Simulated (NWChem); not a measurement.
# C2H5Cl (chloroethane) at B3LYP/6-311+G(d,p)

What is the vertical singlet–triplet gap of C2H5Cl (chloroethane) at B3LYP/6-311+G**? 

Program for the calculation: NWChem 7.3.0.

4 further runs of the same task are left out: 2 that didn't finish, 2 set aside as unsound or not needed. Runs told in other sessions of the task aren't counted.

**Experimental background.**

From NIST CCCBDB, for the gas: dipole moment 2.05 D.

The runs below are set against these values where they give the same quantity.

### 1 The molecule

C2H5Cl has 8 atoms, charge 0, and is taken as a singlet. SMILES: `CCCl`. Geometry: relaxed at PBE0-D4/def2-TZVP.

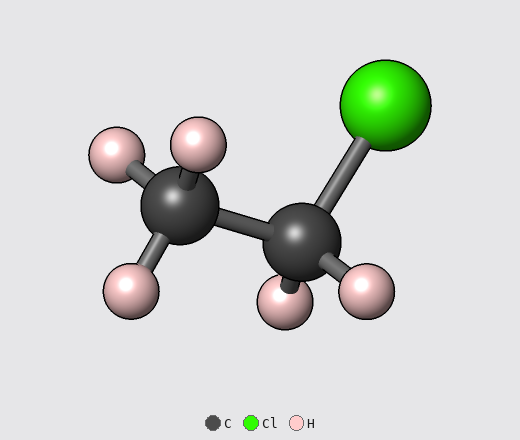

Viewed from a chosen angle; carbon dark grey, chlorine green, hydrogen pink.

### 2 Energy and forces at B3LYP/6-311+G(d,p)

The input, geom.nw:

```
start geom
memory 2200 mb
charge 0

geometry units angstrom noautosym nocenter noautoz
  C       -0.443010       0.585800      -0.310980
  C        0.277050      -0.619150       0.237130
  Cl       1.866810      -0.174460       0.923480
  H       -1.409310       0.279580      -0.722170
  H        0.135050       1.058950      -1.106120
  H       -0.620590       1.325030       0.471490
  H        0.475020      -1.361020      -0.535740
  H       -0.281020      -1.094720       1.042920
end

basis spherical bse
  C library 6-311+G**
  Cl library 6-311+G**
  H library 6-311+G**
end

dft
  xc b3lyp
  grid fine
  convergence energy 1e-08
  iterations 100
  mulliken
  print medium
end

task dft gradient
```

Command:

```
$ nwchem geom.nw > geom.out
```

Output:

```text
[...]
          Wavefunction type:  closed shell.
          No. of atoms     :     8
          No. of electrons :    34
[...]
          Charge           :     0
          Spin multiplicity:     1
[...]
          AO basis - number of functions:   104
[...]
              XC Information
              --------------
                         B3LYP Method XC Potential
                     Hartree-Fock (Exact) Exchange  0.200
                        Slater Exchange Functional  0.800 local
                    Becke 1988 Exchange Functional  0.720 non-local
              Lee-Yang-Parr Correlation Functional  0.810
                  VWN I RPA Correlation Functional  0.190 local
[...]
 d= 0,ls=0.0,diis     1   -539.4362052952 -6.43D+02  7.05D-03  9.29D-01     3.7
[...]
 d= 0,ls=0.0,diis     8   -539.4799570956 -2.60D-09  2.39D-06  1.72D-08    23.4
         Total DFT energy =     -539.479957095639
      One electron energy =     -945.737658696278
           Coulomb energy =      344.075371524739
    Exchange-Corr. energy =      -40.992585034890
 Nuclear repulsion energy =      103.174915110791
[...]
      Total Density - Mulliken Population Analysis
     ---------------------------------------------
    Atom       Charge   Shell Charges
 -----------   ------   -------------------------------------------------------
    1 C    6     6.46   1.10  0.89  0.66  0.75  1.52  0.47  0.88  0.13  0.02  0.05
    2 C    6     6.46   1.10  0.89  0.62  0.77  1.51  0.51  0.86  0.09  0.04  0.07
    3 Cl  17    16.93   0.78  1.19  0.89  1.09  1.02  1.02  7.43 -1.52  1.10  2.90  1.24 -0.14 -0.09  0.03
    4 H    1     0.86   0.28  0.48  0.08  0.02
    5 H    1     0.84   0.28  0.47  0.07  0.02
    6 H    1     0.84   0.28  0.47  0.07  0.02
    7 H    1     0.81   0.28  0.46  0.05  0.02
    8 H    1     0.81   0.28  0.46  0.05  0.02
[...]
  wavefunction    = closed shell
                         DFT ENERGY GRADIENTS
    atom               coordinates                        gradient
                 x          y          z           x          y          z
   1 C      -0.837168   1.107001  -0.587667    0.002733  -0.003579   0.001918
   2 C       0.523549  -1.170024   0.448111    0.007237   0.007128   0.002258
   3 Cl      3.527759  -0.329682   1.745124   -0.011939  -0.002603  -0.005279
   4 H      -2.663210   0.528330  -1.364703    0.000678  -0.000096   0.000340
   5 H       0.255207   2.001125  -2.090264    0.000094  -0.000506   0.000612
   6 H      -1.172745   2.503944   0.890987    0.000461  -0.000638  -0.000157
   7 H       0.897658  -2.571955  -1.012402    0.000393   0.000139   0.000102
   8 H      -0.531051  -2.068721   1.970833    0.000344   0.000154   0.000206
[...]
```

Run time: 32 s. Hardware: 1 thread of Intel Xeon Platinum 8259CL at 2.50GHz (Skylake/Cascade Lake), shared host; peak memory 0.13 GiB.

### 3 The triplet: the energy at UB3LYP/6-311+G(d,p)

The input, run.py:

```python
from ase import Atoms
from ase.calculators.nwchem import NWChem

molecule = Atoms(['C', 'C', 'Cl', 'H', 'H', 'H', 'H', 'H'], positions=[
    [-0.443010, 0.585800, -0.310980],
    [0.277050, -0.619150, 0.237130],
    [1.866810, -0.174460, 0.923480],
    [-1.409310, 0.279580, -0.722170],
    [0.135050, 1.058950, -1.106120],
    [-0.620590, 1.325030, 0.471490],
    [0.475020, -1.361020, -0.535740],
    [-0.281020, -1.094720, 1.042920],
])

calc = NWChem(
    label='c2h5cl',
    theory='dft',
    memory='2200 mb',
    basis='6-311+G**',
    basispar='spherical bse',
    dft={'xc': 'b3lyp', 'mult': '3', 'grid': 'fine', 'convergence': 'energy 1e-08', 'iterations': '100', 'mulliken': None, 'print': 'low'},
    task='energy',
)
molecule.calc = calc

print("Total energy (eV):", round(molecule.get_potential_energy(), 6))
```

Command:

```
$ export ASE_NWCHEM_COMMAND="nwchem PREFIX.nwi > PREFIX.nwo"
$ python run.py
```

Output:

```text
Total energy (eV): -14673.238163
```

The calculator wrote c2h5cl.nwi:

```
title "c2h5cl"

permanent_dir c2h5cl

scratch_dir c2h5cl

start c2h5cl

geometry units angstrom nocenter noautosym noautoz
  C  -4.4301000000000001e-01 5.8579999999999999e-01 -3.1097999999999998e-01
  C  2.7705000000000002e-01 -6.1914999999999998e-01 2.3713000000000001e-01
  Cl 1.8668100000000001e+00 -1.7446000000000000e-01 9.2347999999999997e-01
  H  -1.4093100000000001e+00 2.7958000000000000e-01 -7.2216999999999998e-01
  H  1.3505000000000000e-01 1.0589500000000001e+00 -1.1061200000000000e+00
  H  -6.2058999999999997e-01 1.3250299999999999e+00 4.7149000000000002e-01
  H  4.7502000000000000e-01 -1.3610199999999999e+00 -5.3573999999999999e-01
  H  -2.8101999999999999e-01 -1.0947199999999999e+00 1.0429200000000001e+00
end

memory 2200 mb

basis spherical bse noprint
   * library 6-311+G**
end

dft
  xc b3lyp
  mult 3
  grid fine
  convergence energy 1e-08
  iterations 100
  mulliken
  print low
end

task dft energy
```

c2h5cl.nwo (excerpt; [...] marks lines left out):

```text
[...]
         Total DFT energy =     -539.231561008607
      One electron energy =     -944.465162978089
           Coulomb energy =      343.010370083734
    Exchange-Corr. energy =      -40.951683225043
 Nuclear repulsion energy =      103.174915110791
[... 29 lines left out ...]
     -------------------------------------------
      Total Density - Lowdin Population Analysis
[...]
      <S2> =      2.0035 (Exact =     2.0000)
[...]
```

It took 63 s on 1 thread of Intel Xeon Platinum 8259CL at 2.50GHz (Skylake/Cascade Lake), shared host; peak memory 0.12 GiB.

### 4 Results

At B3LYP/6-311+G**:

```
                                        quantity          value
                           singlet: total energy  -539.47996 Eh
                          singlet: dipole moment         2.18 D
                            singlet: HOMO energy       -8.12 eV
                            singlet: LUMO energy       -0.02 eV
                          singlet: HOMO–LUMO gap        8.10 eV
               singlet: largest force on an atom     0.684 eV/Å
                           triplet: total energy  -539.23156 Eh
                                   triplet: ⟨S²⟩          2.003
vertical energy of the triplet above the singlet       6.759 eV
```

What this shows: At this shape the triplet lies 6.76 eV (156 kcal/mol) above the singlet. The largest force (singlet) is 0.68 eV/Å: the shape isn't a stationary point for this species at this level. At B3LYP/6-311+G**: The measured dipole moment is 2.05 D (NIST CCCBDB); the computed value is 0.13 D (6 %) too high.
